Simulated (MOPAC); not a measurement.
**NH3 (ammonia) at AM1**

We compute a geometry optimisation of NH3 (ammonia). 

The calculation is run with MOPAC 23.2.5.

3 further runs of the same task are left out: 3 set aside as unsound or not needed.

## 1. Starting point

NH3: 4 atoms, total charge 0, spin state singlet. SMILES: `N`. All atoms were displaced at random from a relaxed shape. The run starts from this shape.

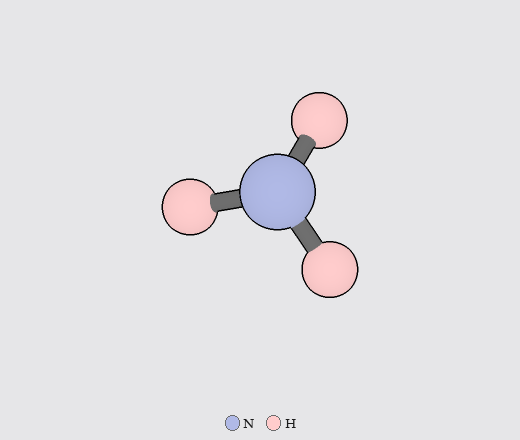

The structure, seen from a chosen angle (nitrogen light blue, hydrogen pink).

## 2. A structure relaxation at AM1

h3n.mop

```
DISP PRECISE GNORM=0.05 GRADIENTS CYCLES=300 SINGLET CHARGE=0 AM1 THREADS=1 AUX(PRECISION=6)

N
N     -0.089918 +1     0.231474 +1     0.115627 +1
H      0.486148 +1    -0.271063 +1     0.762318 +1
H     -0.881705 +1    -0.330455 +1    -0.093141 +1
H      0.458773 +1     0.349711 +1    -0.752989 +1
```

The run is started by

```
$ mopac h3n.mop
```

What values should one expect? Wanted: total energy at the end; dipole moment; HOMO energy; LUMO energy; HOMO–LUMO gap; heat of formation.

Answer, from the run:

Level: AM1.

| quantity | value |
| --- | --- |
| total energy at the end | -9.13557 Eh |
| dipole moment | 1.85 D |
| HOMO energy | -10.42 eV |
| LUMO energy | 4.22 eV |
| HOMO–LUMO gap | 14.64 eV |
| heat of formation | -7.3 kcal/mol |

At the final geometry: Bond lengths: N1–H2 0.998 Å, N1–H3 0.998 Å, N1–H4 0.998 Å. Angles: H2–N1–H3 109.1°, H2–N1–H4 109.1°, H3–N1–H4 109.1°. The optimisation took 8 steps and changed the energy by -0.027 eV. Experiment gives 1.47 D for the dipole moment (NIST CCCBDB), so the computed value is 0.38 D (26 %) too high. The measured heat of formation at 298 K is -10.9 kcal/mol (Active Thermochemical Tables); the method is off by +3.6 kcal/mol.

**Sources of the measured values.**

NIST CCCBDB quotes, for the gas: dipole moment 1.47 D.

From Active Thermochemical Tables, for the gas at 298.15 K: heat of formation -10.9 kcal/mol.

Timing: the MOPAC run behind this (4 atoms in its input) needed 0.04 s of wall time on one thread of AMD EPYC 9R45 (Zen 5). The host was shared with other jobs, which can slow a run.
